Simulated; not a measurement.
# NaF (Fm-3m): F_i (8-fold void), q = 0, part 2 of 3

How does the lattice of NaF (Fm-3m) respond to F_i (8-fold void) at charge 0, and which states lie at the filling edge? The model is a cell of 54 host atoms with 1 F put in.

Plane-wave PAW DFT, PBEsol, HSE06 and PBE0 form with 0.526 exact exchange; relaxation and single points of a defect supercell.

So far: The structure; Relaxing the atoms, PBEsol.

### 2. Relaxing the atoms, PBEsol (continued)

Level of this step: plane-wave PAW DFT, PBEsol; relaxation of all atoms of a supercell.

Relaxation path:

```csv
step,energy less that of the first step (eV),largest force component (eV/Å)
1,0.0000,2.3058
2,-1.5619,1.0268
3,-2.2976,0.6291
4,-2.5099,0.3698
5,-2.6073,0.1263
6,-2.6479,0.1359
7,-2.6622,0.0203
8,-2.6633,0.0093
```

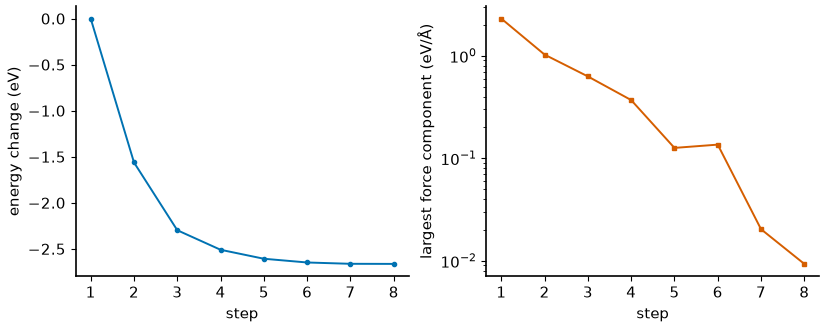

Energy and largest force along the relaxation.

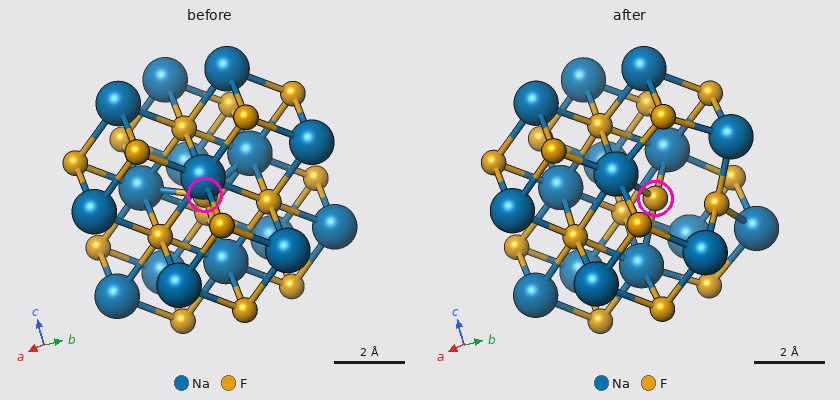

Before and after: the atoms that start within 5 Å of the centre. F55, which moves most, is ringed if it is among them.

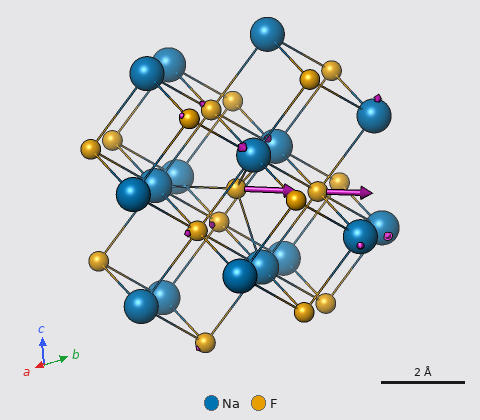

Displacements in the relaxation from the typed sites near the centre, exaggerated, the mean shift taken out; the longest in the cell stands for 1.02 Å.

The atoms that moved most (Å, from the sites as typed, ahead of the random displacement, the mean shift of all atoms taken out):

```csv
atom,dx,dy,dz,length
F55,0.587,-0.548,0.628,1.019
F12,0.519,-0.558,0.478,0.900
Na25,0.017,0.224,0.011,0.225
Na17,-0.057,-0.181,-0.051,0.197
Na29,-0.193,-0.013,0.001,0.193
Na13,0.150,0.053,-0.042,0.165
Na7,-0.002,-0.003,-0.161,0.161
Na35,-0.038,0.044,0.119,0.132
```

The largest force component ends at 0.0093 eV/Å, within the tolerance of 0.02 eV/Å. The energy fell by 2.66 eV, counted from the randomly displaced start.

Neighbours of F55 at the end:

```csv
atom,distance (Å)
F12,1.888
Na25,2.087
Na29,2.102
Na7,2.117
F24,2.613
F2,2.646
F6,2.676
Na19,3.011
Na35,3.061
```

### 3. Relaxing the atoms, HSE06

A change of functional changes the forces, most of all where a carrier localises, so the structure is relaxed again under HSE06.

The sampling is now the zone centre alone.

q0_M1.hrelax/input.yaml

```yaml
crystal:
  checkpoint: "../q0_M1.relax.run"
  host: checkpoint
basis:
  ecutwfc: 420
  xc_grid: 2
hamiltonian:
  xc: hse06
kpoints:
  mp_grid: { grid: [1, 1, 1] }
magnetization:
  spin_polarized: true
  initial_magnetization: 1
  spin_locking: { lock_magnetization: hard }
scf:
  occupations: { method: fixed }
  max_iter: 80
output:
  forces: true
  charged_corrections:
    epsilon: 1.9
    static_epsilon: 5.29
    defect_position: [0.25, 0.25, 0.916667]
relax:
  f_tol: 0.03
  max_steps: 40
  escape_saddle: false
checkpoint:
  read: "../q0_M1.relax.run"
  write: "../q0_M1.hrelax.run"
  compress: false
  write_wavefunctions: true
  write_every: 100000
```

Started as:

```
dft run input.yaml --threads 32 --pin off --max-ram 84787MiB --backend cuda --events-out ev --progress --plain --runs-dir out --max-vram 78GiB
```

Numbers of over 12 decimals in the logs are rounded to 6 here.

Log:

```text
[...]
Warning: checkpoint.read: hamiltonian.xc differs: saved pbesol, current hse06; the SCF iterates under this deck's functional from the saved state
crystal.checkpoint: the structure is that of <dir>, a `relax` run, at its step 8: its result, under pbesol at a charge of 0 e; 55 atoms read, 0 with a starting moment; this deck's functional is hse06; crystal.structure_sha256 for this input is
exact exchange: scf.exx.singularity resolves to wigner_seitz, which cuts the screened interaction at the faces of the exchange supercell's Wigner-Seitz cell, so that each pair interacts once, at the shortest of its separations (the periodic images that this [...]
[...]
davidson cushion auto → on  (no smearing: the cushion is to keep the highest requested band from converging to the state above it; pin scf.eigensolver.cushion to override)
[...]
GPU FFT provider: cuFFT
GPU libraries: cuBLAS 13.8.1, cuFFT 12.4.0, cuSOLVER 12.3.2
[...]
Crystal: 55 atoms, lattice volume = 668.870 Å³
Basis set: ecut = 420 eV, 13107 PW (Γ), exchange–correlation on 144×144×144 points (8 copies of the dense FFT grid, shifted against one another)
Bands: 275, of which v1, the nominal top of the filled ones, is band 220 counted from 1 (219 counted from 0)
Symmetry: 1 space group operations
[...]
k-points: 1
[...]
Starting moments: Σ|m| = 1 μB on 55 of 55 sites; this step starts from the density that it was given
[...]
GPU buffer pool allocated for 373248 grid points (all kernels)
[...]
iter 1 solved again at ethr=1.58e-4 eV; its pass at ethr=1.00e-1 eV (dr2=6.93e-1 eV) is discarded
[...]
SCF iter   9: F=-62834.595911 eV  HF=-62834.595911 eV  |Δ(HF+E_count)|=   2.51e-9  Δρ=1.86e-6 (↑1.24e-6 ↓1.86e-6)  dr2=2.51e-8  dr2_m=7.50e-9  M=1.000 μB ∫|m|=1.094 μB  Hψ=1375
SCF 1 converged in 9 iterations: F = -62834.595911 eV  dr2 = 2.51e-8
[...]
Exchange kernel: α = 0.2500, screened, ω = 0.2079 Å⁻¹, Wigner–Seitz truncation, v(0) = 847.1960 eV·Å³, q-mesh 1×1×1, nearest image of the exchange supercell L = 9.82 Å, pair-density grid 40×40×40, without the augmentation charges, whose exchange is taken in [...]
Frozen-core exchange: fock
[...]
SCF iter   6: F=-62834.609058 eV  HF=-62834.609093 eV  |Δ(HF+E_count)|=   4.39e-4  Δρ=7.83e-5 (↑6.60e-5 ↓7.83e-5)  dr2=4.57e-5  dr2_m=1.37e-5  M=1.000 μB ∫|m|=1.133 μB  Hψ=1371
SCF 2 stopped early in 6 iterations: F = -62834.609058 eV  dr2 = 4.57e-5
  Residual-converged pass: ⟨swp⟩=4.0  Hψ=1546  notcnv=0  max |occ|·‖R‖ = 5.9e-6 eV (tolerance 6.7e-6 eV)  dr2=4.63e-5  dr2_m=1.38e-5  dr2_onsite=1.45e-5  max |Δocc| = 0.0e0
hybrid outer 1: dexx = +1.160e-1 eV, tail = 3.04e-4 eV
SCF iter   1: F=—  HF=-62834.608954 eV  |Δ(HF+E_count)|=         —  Δρ=3.87e-5 (↑3.44e-5 ↓3.87e-5)  dr2=1.89e-5  dr2_m=1.23e-6  M=1.000 μB ∫|m|=1.134 μB  Hψ=1304
[...]
SCF iter   6: F=-62834.608954 eV  HF=-62834.608954 eV  |Δ(HF+E_count)|=   7.14e-9  Δρ=1.37e-6 (↑9.20e-7 ↓1.37e-6)  dr2=1.25e-8  dr2_m=4.59e-9  M=1.000 μB ∫|m|=1.134 μB  Hψ=1345
SCF 3 converged in 6 iterations: F = -62834.608954 eV  dr2 = 1.25e-8
[...]
hybrid outer 2: dexx = +4.030e-6 eV, tail = 7.31e-8 eV, Δε = 3.17e-3 eV (about 6.29e-5 eV left of the loop's levels), ΔF = 9.64e-3 eV/Å (tail 7.69e-4)
this state was not tested for a lower state beside it, because the functional holds exact exchange (a hybrid, or Hartree-Fock), whose exchange loop this test does not read (fock_operator); [...]
relax step   1: F+E_penalty+E_count = -62834.60895446 eV  Δ(F+E_penalty+E_count) = +0.000e0 eV  max|allowed force component| = 4.199e-1 eV/Å  Δτ_max = 0.0000 Å  (21 SCF iters, accepted)
[...]
relax step   2: F+E_penalty+E_count = -62834.62808553 eV  Δ(F+E_penalty+E_count) = -1.913e-2 eV  max|allowed force component| = 1.661e-1 eV/Å  Δτ_max = 0.0211 Å  (13 SCF iters, dr2 threshold 1.10e-5 eV, accepted)
relax step   3: F+E_penalty+E_count = -62834.63212956 eV  Δ(F+E_penalty+E_count) = -4.044e-3 eV  max|allowed force component| = 6.828e-2 eV/Å  Δτ_max = 0.0435 Å  (14 SCF iters, dr2 threshold 1.72e-6 eV, accepted)
[...]
relax step   4: F+E_penalty+E_count = -62834.63363497 eV  Δ(F+E_penalty+E_count) = -1.505e-3 eV  max|allowed force component| = 3.813e-3 eV/Å  Δτ_max = 0.0117 Å  (13 SCF iters, accepted)
hybrid SCF converged: 3 outer / 13 inner (+0 warm-up), last move |dexx| = 7.36e-10 eV, tail = 2.61e-9 eV
Magnetization: 1.0000 μB (220.0000 up, 219.0000 down)
Absolute magnetization: 1.1325 μB (∫|ρ↑−ρ↓|, with the PAW one-centre terms)
[...]
Per-site moments (μB) at R_I (Å): [(-1.78996819107727e-5, 0.931816), (0.00662566, 0.931792), (-1.7952874808531767e-5, 0.931792), [... 6 left out ...]
Free energy (F): -62834.633635 eV
[...]
Internal energy: -62834.633635 eV  (E = F + TS)
E sigma→0 (E₀):  -62834.633635 eV
Fermi energy:    -0.311942 (↑ -0.311942, ↓ -0.409208) eV
[...]
--- Forces (eV/Å), atoms counted from 1 ---
  atom   1  Na     0.00069979    -0.00007736    -0.00098862
  atom   2  F     -0.00007788    -0.00110990     0.00093517
  [... 3 atoms left out ...]
  atom   6  F      0.00114303    -0.00012620     0.00099406
  [... 49 more lines of this table ...]
  max |Σ_I F_I| component: 2.35e-4 eV/Å
--- Band table (eV) ---
[...]
guard bands above this table: 25 of the run's 275 bands. The solve was not asked for them (output.publish_guard_bands: true or output.eigenvalues: true publishes all)
--- Relaxed structure (4 steps of the walk, 4 accepted, 0 SCFs on fresh bases) ---
  F+E_penalty+E_count = -62834.63363497 eV   max|allowed force component| = 3.813e-3 eV/Å
  atoms:
    - { symbol: Na, position: [0.001443, -0.004153, 0.001785] }
    - { symbol: F, position: [0.167213, 0.155383, 0.177807] }
    [... 3 atoms left out ...]
    - { symbol: F, position: [0.167208, 0.155390, 0.833391] }
  [... 49 more lines of this table ...]
```

Wall time 16 s (1 × NVIDIA GB200 with 32 threads of Arm Neoverse V2, shared host); peak memory 1.3 GiB.

Step by step:

```csv
step,energy less that of the first step (eV),largest force component (eV/Å)
1,0.0000,0.4199
2,-0.0191,0.1661
3,-0.0232,0.0683
4,-0.0247,0.0038
```

The atoms that moved most (Å):

```csv
atom,dx,dy,dz,length
F55,0.021,-0.059,-0.017,0.065
F12,-0.012,0.050,0.025,0.058
Na7,0.003,0.003,-0.035,0.035
Na35,-0.004,-0.001,0.035,0.035
Na25,-0.016,-0.025,-0.010,0.031
Na17,0.014,0.024,0.008,0.029
F20,-0.001,-0.016,-0.001,0.016
F52,0.001,0.015,0.001,0.015
```

The largest force component ends at 0.0038 eV/Å, within the tolerance of 0.03 eV/Å. The energy fell by 0.02 eV.

Neighbours of F55 at the end:

```csv
atom,distance (Å)
F12,1.827
Na25,2.111
Na29,2.111
Na7,2.112
F24,2.664
F2,2.666
F6,2.667
Na19,3.056
Na35,3.097
Na13,3.103
Na17,3.104
```

### 4. Levels and charges at this geometry

This run also reports how far each state near the gap is spread, and the spin density at the nuclei.

q0_M1.hyb/input.yaml

```yaml
crystal:
  checkpoint: "../q0_M1.hrelax.run"
  host: checkpoint
basis:
  ecutwfc: 420
  xc_grid: 2
hamiltonian:
  xc: hse06
kpoints:
  mp_grid: { grid: [1, 1, 1] }
magnetization:
  spin_polarized: true
  initial_magnetization: 1
  spin_locking: { lock_magnetization: hard }
scf:
  occupations: { method: fermi_dirac, width: 0.01 }
  max_iter: 80
output:
  forces: true
  charged_corrections:
    epsilon: 1.9
    static_epsilon: 5.29
    defect_position: [0.25, 0.25, 0.916667]
  eigenvalues: true
  eigenstates: { localisation: true }
  efg: {}
checkpoint:
  read: "../q0_M1.hrelax.run"
  write: "../q0_M1.hyb.run"
  compress: false
  write_wavefunctions: false
  write_every: 100000
```

Log:

```text
[...]
Warning: at least one further symmetry operation maps every atom of the structure, as the run holds it, onto an atom to within 2.32e-5 (fractional), and is not used: no operation is sought that the atoms, as the run holds them, miss by more than 2.00e-5, [...]
Warning: checkpoint.read: where the exact-exchange loop starts from the saved orbitals it accepts no state on its first cycle, because this run fills its levels by another recipe than the state's run did (scf.occupations, or the total moment that [...]
[...]
GPU FFT provider: cuFFT
GPU libraries: cuBLAS 13.8.1, cuFFT 12.4.0, cuSOLVER 12.3.2
[...]
Crystal: 55 atoms, lattice volume = 668.870 Å³
Basis set: ecut = 420 eV, 13107 PW (Γ), exchange–correlation on 144×144×144 points (8 copies of the dense FFT grid, shifted against one another)
Bands: 275, of which v1, the nominal top of the filled ones, is band 220 counted from 1 (219 counted from 0)
[...]
Free energy (F): -62834.633635 eV
[...]
Internal energy: -62834.633635 eV  (E = F + TS)
E sigma→0 (E₀):  -62834.633635 eV
Fermi energy:    1.829106 (↑ 3.888834, ↓ 1.783384) eV
[...]
--- Forces (eV/Å), atoms counted from 1 ---
  atom   1  Na     0.00070043    -0.00007784    -0.00098789
  atom   2  F     -0.00007827    -0.00111262     0.00092936
  [... 3 atoms left out ...]
  atom   6  F      0.00114027    -0.00012369     0.00098709
  [... 49 more lines of this table ...]
  max |Σ_I F_I| component: 2.66e-4 eV/Å
--- PAW observables at the nuclei: V_zz in 10²¹ V/m², potentials from the cell's mean, atoms counted from 1 ---
  [... 2 lines on atoms farther from the defect left out ...]
  atom   2  F  V_zz =    -1.092480   η = 0.4637   by run symmetry: allowed
            electrostatic potential = -735.855047 V   contact ρ = 3121.028849 e/Å³   contact ρ_s (e/Å³): all electrons +0.015765, valence +0.029056
  [...]
--- Band table (eV) ---
[...]
[key lines of the parts left out:]
Magnetization: 1.0000 μB (220.0000 up, 219.0000 down)
```

The job ended after 7.3 s (1 × NVIDIA GB200 with 32 threads; peak memory 1.7 GiB).

In the SCF lines HF is the Harris–Foulkes energy and dr2 the Hartree energy of the density residual, in eV; the loop may stop once dr2 is under the threshold and the program's other checks hold. Hψ counts applications of the Hamiltonian.

States next to the filling edge at the first k-point, on the run's own zero (eigenstates.tsv). The participation number counts the atoms that a state is spread over, of 55; bands count from 0.

```csv
spin,band,energy (eV),occupation,participation,largest share on,share
down,213,-0.563,1.00,9.7,F24,0.19
down,214,-0.558,1.00,14.0,F18,0.13
down,215,-0.557,1.00,14.1,F54,0.15
down,216,-0.505,1.00,20.9,F54,0.07
down,217,-0.412,1.00,7.0,F18,0.20
down,218,-0.409,1.00,6.9,F54,0.24
down,219,3.970,0.00,2.3,F12,0.46
down,220,8.095,0.00,53.8,Na15,0.02
down,221,10.965,0.00,39.6,F8,0.04
down,222,10.965,0.00,39.5,Na7,0.05
down,223,10.991,0.00,51.6,F46,0.03
up,214,-0.590,1.00,26.1,F40,0.05
up,215,-0.571,1.00,11.1,F18,0.15
up,216,-0.570,1.00,11.4,F54,0.18
up,217,-0.459,1.00,9.2,F18,0.17
up,218,-0.457,1.00,9.2,F54,0.20
up,219,-0.312,1.00,9.5,F12,0.14
up,220,8.090,0.00,53.9,Na15,0.02
up,221,10.958,0.00,39.5,F10,0.04
up,222,10.958,0.00,39.4,Na7,0.05
up,223,10.970,0.00,52.1,F46,0.03
up,224,10.989,0.00,32.4,F26,0.06
```

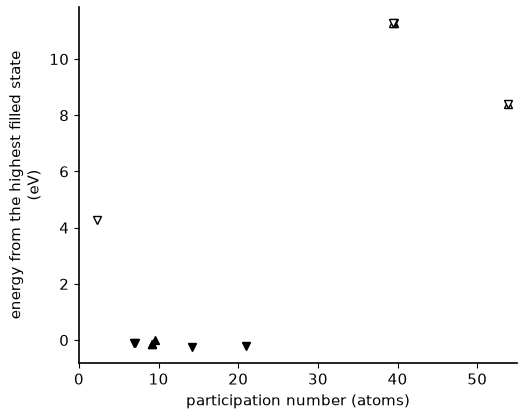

States next to the filling edge at the first k-point: energy against spread. Filled marks are occupied, open marks empty; triangles up and down are the spins.

Under HSE06 at the zone centre alone, the highest filled state is spin up, spread over 10 of 55 atoms, and the lowest empty one, 4.28 eV above it, is spin down, spread over 2 of 55 atoms.

The largest moments in the atoms' spheres: F12 0.47, F55 0.47, F54 0.01, F24 0.01, F16 0.01, F2 0.01 μB.

Contact couplings A = (2/3) μ0 ge μB gN μN ρs / (2S h), for each element's most abundant magnetic isotope:

```csv
atom,isotope,distance from the centre (Å),contact spin density (e/Å³),A (MHz)
F55,19F,1.06,1.15,714.7
F12,19F,2.88,1.15,714.5
F54,19F,4.98,0.0163,10.1
F24,19F,2.10,0.0163,10.1
F16,19F,4.98,0.0158,9.8
F2,19F,2.09,0.0158,9.8
F18,19F,4.98,0.0157,9.8
F6,19F,2.09,0.0157,9.8
Na35,23Na,3.96,-0.0188,-3.3
Na7,23Na,2.12,-0.0188,-3.3
```

(Continued in part 3 of 3.)

[Logs are printed without paths, hosts, clocks, repeated set-up lines and the standing remarks that a program may print on its own settings, such as how far it seeks lower states.]

[Hosts, paths, dates, database ids (printed as entryN), source tags and the programs' standing remarks are cut or masked in the printed files.]

[A defect's name tells the site on which it was built; relaxed atoms can leave that site.]

[For some hosts the program warned that the k-mesh of the response run may be too coarse for force constants and the static dielectric constant; such warnings are not shown here.]
